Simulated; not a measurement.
# How the valence spectrum of NaScSe₂ changes with photon energy

NaScSe₂ in the trigonal space group R3̄m, a = 3.919 Å and c = 20.708 Å. Computed with LDA (a plane-wave cutoff of 420 eV and 8 × 8 × 8 k-points); the density of states was taken on 14 × 14 × 14 k-points. Each shell's density of states is weighted with its atomic cross section and broadened (Gaussian of 0.15 eV, Lorentzian of 0.05 eV growing by 0.08 eV per eV of depth).

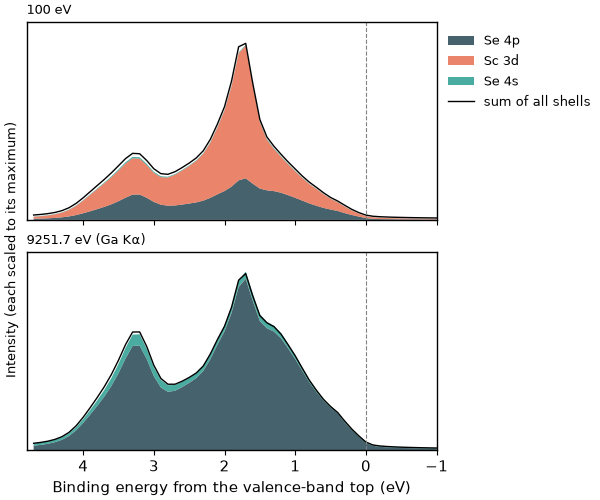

At 100 eV the plotted intensity is mainly Sc 3d (64 %) with Se 4p (32 %). At 9251.7 eV the plotted intensity is almost purely Se 4p (91 %). The share of Se 4p grows the most on going to the higher photon energy. Between 100 and 9251.7 eV the cross section per electron falls by a factor of 1.4 × 10⁷ for Sc 3d and of 5500 for Se 4p. Other strong lines lie outside the plot: Se 4s at 11.8 eV (with 9251.7 eV photons) and Na 2p at 23.2 eV (with 100 eV photons).

Kohn–Sham levels stand in for ionisation energies here, which is an approximation.

Cost of the run (SCF, bands and DOS, LDA, NaScSe2, 4 atoms, k-mesh 8×8×8, cutoff 420 eV, dense mesh 14×14×14): 29 s of wall time on 2 threads of Arm Neoverse V1, shared host.
